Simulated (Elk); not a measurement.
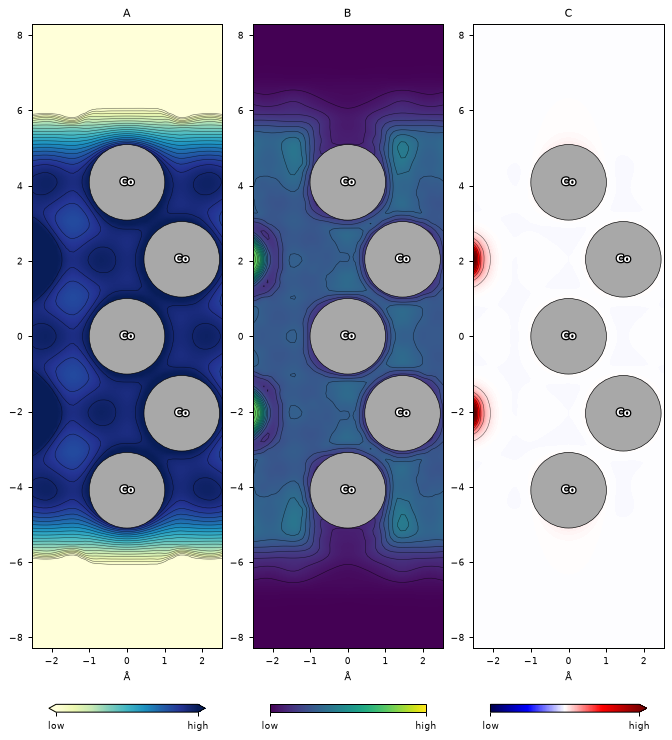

Co (slab): 3 fields on the (110) plane of the calculation cell, a cut from vacuum to vacuum, with unlabelled colour scales. Grey discs cover the atomic cores.

The SCF solution may not be the lowest one; spin-polarised.

Method: Kohn-Sham DFT of a periodic cell, PBEsol, APW+lo (Elk 11.2.3 (patched build)).

Q: The panels show electron density, electron localisation function and spin density in some order. Assign them.

A: Panel A: electron density. Panel B: electron localisation function. Panel C: spin density (confined to the magnetic sites and close to zero elsewhere). From the grid: Co–Co (2.51 Å): the density is about 0.33 e/Å³ at the midpoint; the ELF is about 0.30 at the midpoint (no shared electron pair shows on this line).

Run time: the Elk run behind this (5 atoms in its input) took 4.8 min (wall time) on 8 threads of Arm Neoverse V2. Command: `OMP_NUM_THREADS=8 elk`. The host was shared with other jobs, which can slow a run.
